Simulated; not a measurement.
# ClH₅N₃V: one molecule under many settings, part 2 of 2

Gaussian basis; the settings change from run to run.

## Step 8: PBE0/def2-mTZVPP

Set apart from the defaults: charge +1, multiplicity 2, finite nuclei, D4 dispersion, the search for lower states set to full.

Contents of in.yaml:

```yaml
crystal:
  periodic: [false, false, false]
  atoms:
    - {symbol: N, position_ang: [-1.542084, 0.527223, -0.412805]}
    - {symbol: V, position_ang: [-0.006811, 0.067815, -0.412015]}
    - {symbol: N, position_ang: [0.001624, -1.645664, 0.209227]}
    - {symbol: N, position_ang: [0.862844, 1.233302, 0.686803]}
    - {symbol: Cl, position_ang: [0.885499, 0.132930, -2.413794]}
    - {symbol: H, position_ang: [-2.461743, 0.848001, -0.687399]}
    - {symbol: H, position_ang: [-0.802073, -2.182940, 0.491765]}
    - {symbol: H, position_ang: [0.863771, -2.135995, 0.408864]}
    - {symbol: H, position_ang: [0.450520, 2.004589, 1.186335]}
    - {symbol: H, position_ang: [1.831654, 1.099738, 0.945921]}
basis:
  gaussian: {orbitals: def2-mTZVPP, nuclear_model: gaussian}
total_charge: 1
magnetization: {spin_polarized: true, initial_magnetization: 1}
hamiltonian: {xc: {name: PBE0}, dispersion: d4}
scf: {lower_state_search: full}
output: {forces: true}
```

Command:

```sh
dft run in.yaml --threads 4 --pin off --events-out ev --progress --plain --max-ram 10444MiB
```

The log of the run:

```text
Functional definition: PBE0
  name "PBE0"
  cite "Adamo & Barone, J. Chem. Phys. 110, 6158 (1999) doi:10.1063/1.478522"
  cite "Perdew, Burke & Ernzerhof, Phys. Rev. Lett. 77, 3865 (1996) doi:10.1103/PhysRevLett.77.3865"
  parent pbe
  parameter a = 0.25
  parameter kappa = 0.804
  parameter beta = 0.06672455060314922
  exchange = (1 - a)*pbe_x(kappa = kappa, mu = beta*pi^2/3) + a*exact_x
  correlation = pbe_c(beta = beta)
1479 factors; integrals over basis functions are off by at most 1.0e-3 eV
mean field evaluation 1: about -42713.3666 eV, gradient 8.5e1 eV
mean field evaluation 2: about -42713.3931 eV, gradient 8.4e1 eV
mean field evaluation 4: about -42709.2319 eV, gradient 8.8e1 eV
mean field evaluation 8: about -42742.1451 eV, gradient 8.7e0 eV
mean field evaluation 16: about -42742.4957 eV, gradient 7.7e-2 eV
mean field evaluation 32: about -42742.4967 eV, gradient 2.1e-4 eV
mean field evaluation 64: about -42703.4070 eV, gradient 7.2e1 eV
mean field evaluation 96: about -42614.7316 eV, gradient 1.4e2 eV
mean field evaluation 128: about -42602.6762 eV, gradient 1.3e2 eV
mean field evaluation 160: about -42741.8713 eV, gradient 9.9e0 eV
mean field evaluation 192: about -42583.0946 eV, gradient 2.3e2 eV
mean field evaluation 224: about -42742.4967 eV, gradient 3.7e-5 eV
mean field -42742.49668143 eV, -1570.7577811379 hartree, gradient 2.6e-5 eV, S^2 0.850906; 8 other end points of the search recorded, 0 dependent functions left out
the calculation of the forces begins
reference -42742.49670656 eV, -1570.7577820611 hartree; 33, 32 occupied and 124, 125 virtual orbitals, 1479 factors
Total energy: -42742.68669993 eV, -1570.7647641888 hartree
Atom 0 at    -1.542084     0.527223    -0.412805 Å, force     0.643085    -0.226615     0.207521 eV/Å
Atom 1 at    -0.006811     0.067815    -0.412015 Å, force    -0.753137     0.722608    -3.000761 eV/Å
Atom 2 at     0.001624    -1.645664     0.209227 Å, force     0.118969    -0.441741     1.019321 eV/Å
Atom 3 at     0.862844     1.233302     0.686803 Å, force     0.245735    -0.017059     1.090216 eV/Å
Atom 4 at     0.885499     0.132930    -2.413794 Å, force    -0.264984    -0.046898     0.760790 eV/Å
Atom 5 at    -2.461743     0.848001    -0.687399 Å, force    -0.298468     0.103490    -0.086006 eV/Å
Atom 6 at    -0.802073    -2.182940     0.491765 Å, force    -0.332703    -0.337720     0.040408 eV/Å
Atom 7 at     0.863771    -2.135995     0.408864 Å, force     0.291577    -0.362413    -0.144212 eV/Å
Atom 8 at     0.450520     2.004589     1.186335 Å, force    -0.102007     0.433224     0.168193 eV/Å
Atom 9 at     1.831654     1.099738     0.945921 Å, force     0.451933     0.173124    -0.055471 eV/Å
Dipole moment:    -0.041231    -0.154330     1.005068 e Å
```

Run time: 25 s. Hardware: 4 threads of Intel Xeon Platinum 8488C, shared host; peak memory 0.78 GiB.

Largest force 3.177 eV/Å, ⟨S²⟩ 0.851. The spin excess of 0.10 shows a contaminated determinant.

## Step 9: B97/def2-SVP

Edit in.yaml of step 8 so:

```diff
@@ -14,7 +14,4 @@
 basis:
-  gaussian: {orbitals: def2-mTZVPP, nuclear_model: gaussian}
-total_charge: 1
-magnetization: {spin_polarized: true, initial_magnetization: 1}
-hamiltonian: {xc: {name: PBE0}, dispersion: d4}
-scf: {lower_state_search: full}
+  gaussian: {orbitals: def2-SVP}
+hamiltonian: {xc: {name: B97}}
 output: {forces: true}
```

Launched as before.

The log of the run:

```text
Functional definition: B97
  name "B97"
  cite "Becke, J. Chem. Phys. 107, 8554 (1997) doi:10.1063/1.475007"
  parameter cx = 0.1943
  parameter cx0 = 0.8094
  parameter cx1 = 0.5073
  parameter cx2 = 0.7481
  parameter css0 = 0.1737
  parameter css1 = 2.3487
  parameter css2 = -2.4868
  parameter cos0 = 0.9454
  parameter cos1 = 0.7471
  parameter cos2 = -4.5961
  exchange = spin_sum(e_x_unif_s*poly(b97_u_x, cx0, cx1, cx2)) + cx*exact_x
  correlation = spin_sum(e_c_pw_same_spin*poly(b97_u_same, css0, css1, css2))
      + integral(e_c_pw_opposite_spin*poly(b97_u_opposite, cos0, cos1, cos2))
1201 factors; integrals over basis functions are off by at most 1.0e-3 eV
mean field evaluation 1: about -42727.4291 eV, gradient 1.0e2 eV
mean field evaluation 2: about -42383.5376 eV, gradient 4.1e2 eV
mean field evaluation 4: about -42738.9404 eV, gradient 7.4e1 eV
mean field evaluation 8: about -42748.0205 eV, gradient 1.9e0 eV
mean field evaluation 16: about -42748.1865 eV, gradient 3.4e-3 eV
mean field -42748.18649885 eV, -1570.9668780713 hartree, gradient 4.2e-5 eV, S^2 0.000000; 0 other end points of the search recorded, 0 dependent functions left out
the calculation of the forces begins
reference -42748.18654620 eV, -1570.9668798113 hartree; 33, 33 occupied and 83, 83 virtual orbitals, 1201 factors
Total energy: -42748.18654620 eV, -1570.9668798113 hartree
Atom 0 at    -1.542084     0.527223    -0.412805 Å, force     0.406814    -0.141843     0.121713 eV/Å
Atom 1 at    -0.006811     0.067815    -0.412015 Å, force    -0.154193     0.014847     0.188515 eV/Å
Atom 2 at     0.001624    -1.645664     0.209227 Å, force    -0.014297     0.364786    -0.158307 eV/Å
Atom 3 at     0.862844     1.233302     0.686803 Å, force    -0.193456    -0.233569    -0.257573 eV/Å
Atom 4 at     0.885499     0.132930    -2.413794 Å, force     0.131890     0.014393    -0.324580 eV/Å
Atom 5 at    -2.461743     0.848001    -0.687399 Å, force    -0.411146     0.143334    -0.122671 eV/Å
Atom 6 at    -0.802073    -2.182940     0.491765 Å, force    -0.336262    -0.247937     0.130619 eV/Å
Atom 7 at     0.863771    -2.135995     0.408864 Å, force     0.343065    -0.201915     0.084647 eV/Å
Atom 8 at     0.450520     2.004589     1.186335 Å, force    -0.161138     0.337263     0.227660 eV/Å
Atom 9 at     1.831654     1.099738     0.945921 Å, force     0.388724    -0.049359     0.109978 eV/Å
Dipole moment:    -0.140003    -0.070109     0.675096 e Å
```

It took 4.4 s on 4 threads of Intel Xeon Platinum 8488C, shared host; peak memory 0.51 GiB.

Largest force 0.452 eV/Å, dipole 3.33 D.

## Step 10: PBE/pcseg-2

This run has atoms shaken by 0.03 Å, D4 dispersion, the search for lower states set to off.

Contents of in.yaml:

```yaml
crystal:
  periodic: [false, false, false]
  atoms:
    - {symbol: N, position_ang: [-1.507921, 0.557080, -0.368227]}
    - {symbol: V, position_ang: [-0.012260, 0.099295, -0.397333]}
    - {symbol: N, position_ang: [0.033595, -1.622412, 0.244663]}
    - {symbol: N, position_ang: [0.893350, 1.206869, 0.683425]}
    - {symbol: Cl, position_ang: [0.845238, 0.147064, -2.403963]}
    - {symbol: H, position_ang: [-2.471136, 0.857213, -0.700273]}
    - {symbol: H, position_ang: [-0.789468, -2.147898, 0.543211]}
    - {symbol: H, position_ang: [0.849617, -2.150884, 0.437371]}
    - {symbol: H, position_ang: [0.439548, 1.999981, 1.179967]}
    - {symbol: H, position_ang: [1.821489, 1.067586, 0.962256]}
basis:
  gaussian: {orbitals: pcseg-2}
hamiltonian: {xc: {name: PBE}, dispersion: d4}
scf: {lower_state_search: off}
output: {forces: true}
```

The command is unchanged.

The log of the run:

```text
Functional definition: PBE
  name "PBE"
  cite "Perdew, Burke & Ernzerhof, Phys. Rev. Lett. 77, 3865 (1996) doi:10.1103/PhysRevLett.77.3865"
  parent pbe
  parameter kappa = 0.804
  parameter beta = 0.06672455060314922
  exchange = pbe_x(kappa = kappa, mu = beta*pi^2/3)
  correlation = pbe_c(beta = beta)
these checks for a lower state are left out or cut short: stability, starts, cluster_reference, orbital_swaps, neighbouring_geometries, increment
1433 factors; their error is unknown
mean field evaluation 1: about -42720.5002 eV, gradient 1.3e2 eV
mean field evaluation 2: about -42484.5399 eV, gradient 3.2e2 eV
mean field evaluation 4: about -42680.6742 eV, gradient 2.4e2 eV
mean field evaluation 8: about -42752.6797 eV, gradient 1.8e-2 eV
mean field -42752.62280847 eV, -1571.1299094426 hartree, gradient 2.1e-6 eV, S^2 0.000000; 0 other end points of the search recorded, 0 dependent functions left out
the calculation of the forces begins
reference -42752.62285261 eV, -1571.1299110648 hartree; 33, 33 occupied and 217, 217 virtual orbitals, 1433 factors
Total energy: -42752.87071941 eV, -1571.1390200016 hartree
Atom 0 at    -1.507921     0.557080    -0.368227 Å, force    -4.874171     1.486912    -0.467783 eV/Å
Atom 1 at    -0.012260     0.099295    -0.397333 Å, force     2.940608    -1.814775    -0.633213 eV/Å
Atom 2 at     0.033595    -1.622412     0.244663 Å, force    -1.485268     0.024420    -0.016284 eV/Å
Atom 3 at     0.893350     1.206869     0.683425 Å, force    -1.783867     2.006875     0.706321 eV/Å
Atom 4 at     0.845238     0.147064    -2.403963 Å, force     0.149207     0.041431    -0.440852 eV/Å
Atom 5 at    -2.471136     0.857213    -0.700273 Å, force     1.351301    -0.406486     0.532588 eV/Å
Atom 6 at    -0.789468    -2.147898     0.543211 Å, force     0.132298     0.140380    -0.075661 eV/Å
Atom 7 at     0.849617    -2.150884     0.437371 Å, force     1.166453    -0.553876     0.202738 eV/Å
Atom 8 at     0.439548     1.999981     1.179967 Å, force     0.594320    -0.718956    -0.380782 eV/Å
Atom 9 at     1.821489     1.067586     0.962256 Å, force     1.809120    -0.205925     0.572928 eV/Å
Dipole moment:    -0.152346    -0.039567     0.652974 e Å
Checks for a lower state left out: stability, starts, cluster_reference, orbital_swaps, neighbouring_geometries, increment
```

Wall time 3.1 s (4 threads of Intel Xeon Platinum 8488C, shared host); peak memory 0.51 GiB.

Largest force 5.117 eV/Å, dipole 3.23 D.

## Step 11: The runs in one table

| level | charge | multiplicity | geometry | functions | energy (eV) | time |
| --- | --- | --- | --- | --- | --- | --- |
| B97M-V/def2-TZVPD | 0 | 1 | relaxed, point charge | 250 | -42757.402 | 13 s |
| wB97/pcseg-2 | 0 | 1 | relaxed | 250 | -42767.340 | 3.3 s |
| rPW86-PBE/6-31G | 0 | 3 | scaled | 79 | -42946.200 | 24 s |
| revPBE/aug-cc-pVDZ | 0 | 1 | scaled | 200 | -42761.004 | 3.4 s |
| RPBE/cc-pVTZ-DK | 0 | 1 | relaxed, point charge | 262 | -42953.352 | 29 s |
| PBE0/pcseg-2 | 0 | 1 | relaxed | 250 | -42752.984 | 6 s |
| PBE0/def2-mTZVPP | 1 | 2 | relaxed | 157 | -42742.687 | 25 s |
| B97/def2-SVP | 0 | 1 | relaxed | 116 | -42748.187 | 4.4 s |
| PBE/pcseg-2 | 0 | 1 | shaken | 250 | -42752.871 | 3.1 s |

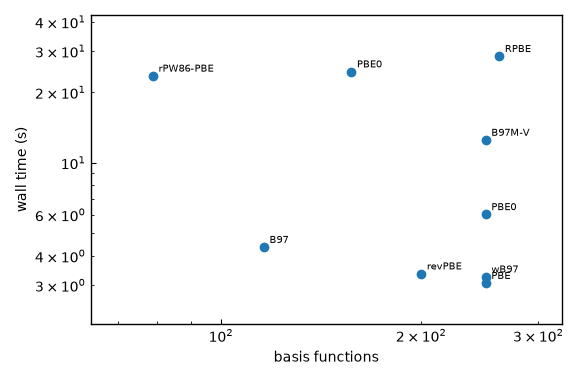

Wall time against the number of basis functions (shared host).

## Step 12: Outcome

This closing draws on all 2 parts.

```
                                         quantity                  value
                                             runs                      9
                                         quickest     PBE/pcseg-2, 3.1 s
                                          slowest  RPBE/cc-pVTZ-DK, 29 s
spread of total energies, same state and geometry                19.2 eV
                  dipole, same state and geometry         3.33 to 3.33 D
```

In words: RPBE/cc-pVTZ-DK took 9 times as long as PBE/pcseg-2. The jobs differ in tasks and options as well as level. The totals spread over 19 eV; they can't be compared across methods or bases. At the PBE0-D4/def2-TZVP geometry and in the same state, the sound runs without point charges leave forces up to 0.45 eV/Å (B97/def2-SVP), against 5.1 eV/Å where the atoms were moved.
